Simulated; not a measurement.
# ZnGa₂S₄: projected density of states

ZnGa₂S₄, hexagonal, space group P6₃mc (No. 186); a = 3.731 Å and c = 24.209 Å. Calculated with the LDA functional (a plane-wave cutoff of 420 eV and 12 × 12 × 2 k-points); the density of states was taken on 18 × 18 × 4 k-points. Zero is the Fermi level. Bands go on below the plot.

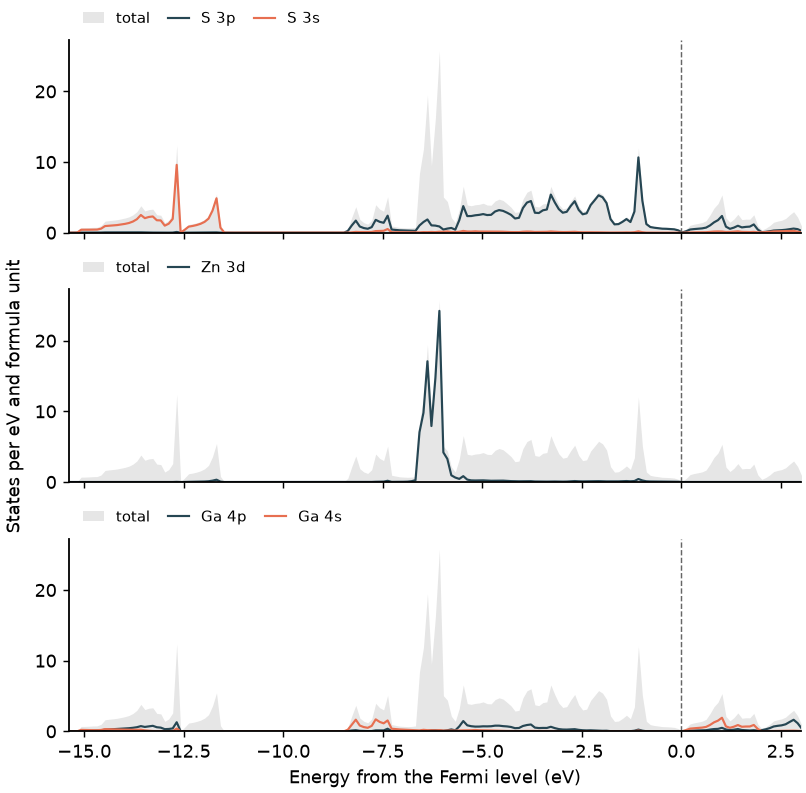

At the Fermi level lie 0.14 states per eV and formula unit, a mix of S 3p (59 %) and Ga 4s (23 %). From the Fermi level filled states run without a break down to −8.4 eV; the lowest 1 eV of this range is a mix of S 3p (46 %) and Ga 4s (42 %). The tallest filled peak in the plot stands near −6.1 eV and is mainly Zn 3d (89 %).

LDA puts filled localised shells such as Zn 3d too close to the Fermi level. By the usual oxidation states every shell is full or empty here, so LDA may have closed a gap that the real material has. The structure is taken as given: this run doesn't tell whether it is the form that the compound takes at room conditions.

The run (SCF and DOS, LDA, ZnGa2S4, 14 atoms, k-mesh 12×12×2, cutoff 420 eV, dense mesh 18×18×4) took 56 s on 8 threads of Arm Neoverse V2, shared host.
